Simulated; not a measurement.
# Charge states of Zn_B in BP

Zn on a B site (Zn_B) in BP (F4̄3m), in a supercell of 54 atoms. The total energies were computed with r²SCAN. Formation energies are given with chemical potentials of the pure elements. For B that is the B-rich limit. Other conditions shift all charge states alike, by an amount that depends on the compounds of Zn too. Each straight piece belongs to one charge state, whose charge is the slope; dots mark the transition levels.

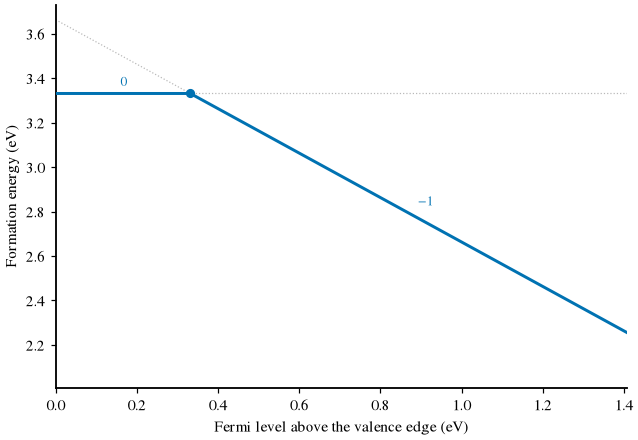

From the valence edge to the conduction edge the lowest charge state goes 0 → −1. The transition level is ε(0/−1) = 0.33 eV, counted from the valence edge.

Charge states from +1 to −1 were run. In charge state +1 carriers would sit in a band of the host, so it is left out. Charged states carry corrections for the periodic images and the potential's zero, of up to 0.08 eV. The gap is 1.41 eV in r²SCAN, as a rule still less than the measured one. Zn is taken from the pure element. If one of its compounds is more stable under these conditions, the defect costs more, by the same amount in every charge state.

Wall times in the study that this comes from, which may hold more runs than are used here, all on 4 threads of Arm Neoverse V1, shared host:

| run | level | formula | atoms | charge | k-mesh | cutoff | runs | wall time |
| --- | --- | --- | --- | --- | --- | --- | --- | --- |
| relaxation of atoms | r2SCAN | ZnB26P27 | 54 | -1 | 2×2×2 | 500 eV | 1 | 2.6 min |
| relaxation of atoms | r2SCAN, spin-polarised | ZnB26P27 | 54 | 0 | 2×2×2 | 500 eV | 1 | 18 min |
| relaxation of atoms | r2SCAN | ZnB26P27 | 54 | +1 | 2×2×2 | 500 eV | 1 | 4.8 min |
| relaxation of atoms | r2SCAN, spin-polarised | ZnB26P27 | 54 | +1 | 2×2×2 | 500 eV | 1 | 6.2 min |
| relaxation of atoms | r2SCAN | BP | 2 | 0 | 6×6×6 | 500 eV | 1 | 1.2 s |
| SCF, from a saved state | r2SCAN | ZnB26P27 | 54 | -1 | 2×2×2 | 500 eV | 1 | 28 s |
| SCF, from a saved state | r2SCAN, spin-polarised | ZnB26P27 | 54 | 0 | 2×2×2 | 500 eV | 3 | 2.1 to 37 min each |
| SCF and fields at the nuclei, from a saved state | r2SCAN, spin-polarised | ZnB26P27 | 54 | 0 | 2×2×2 | 500 eV | 1 | 64 s |
| SCF, from a saved state | r2SCAN | ZnB26P27 | 54 | +1 | 2×2×2 | 500 eV | 1 | 29 s |
| SCF and fields at the nuclei, from a saved state | r2SCAN, spin-polarised | ZnB26P27 | 54 | +1 | 2×2×2 | 500 eV | 1 | 64 s |
| SCF and bands | r2SCAN | BP | 2 | 0 | 6×6×6 | 500 eV | 1 | 2 s |
| place-levels (post-processing) | r2SCAN | ZnB26P27 | 54 | 0 | – | – | 1 | 0.45 s |

Each time is that of one step. Some steps read the files of earlier runs, which need not all be listed here.
